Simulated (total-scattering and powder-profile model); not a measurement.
# NaGaGe₂O₆: one structure, two pair distribution functions

NaGaGe₂O₆, monoclinic, space group C2/c (No. 15), with a = 9.928 Å, b = 8.855 Å, c = 5.468 Å and β = 107.5°. Both functions were computed from this structure, cut at Q = 27 Å⁻¹.

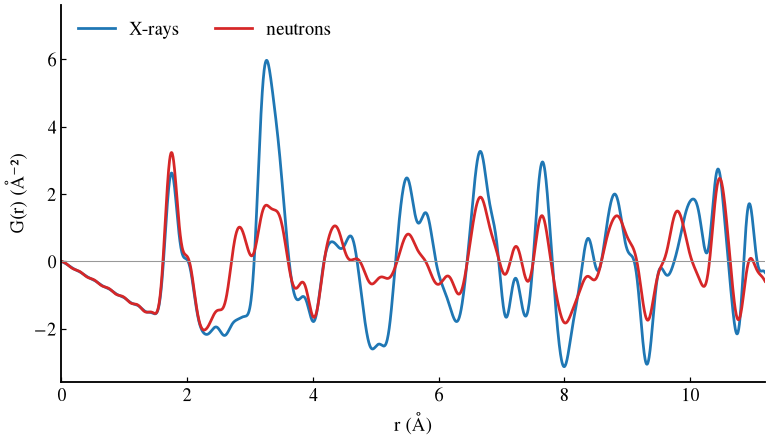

Every pair of atoms contributes at the same distance to both curves, but not with the same weight, since it counts by the product of what both atoms scatter. Ga–Ga pairs, nearest at 3.19 Å, have a weight of 4.05 with X-rays and 1.38 with neutrons (1 would be a pair of average scatterers). X-rays weigh atoms by their electrons (Ge 32, Ga 31, Na 11 and O 8), neutrons by nuclear scattering lengths (Ge 8.2 fm, Ga 7.3 fm, Na 3.6 fm and O 5.8 fm).
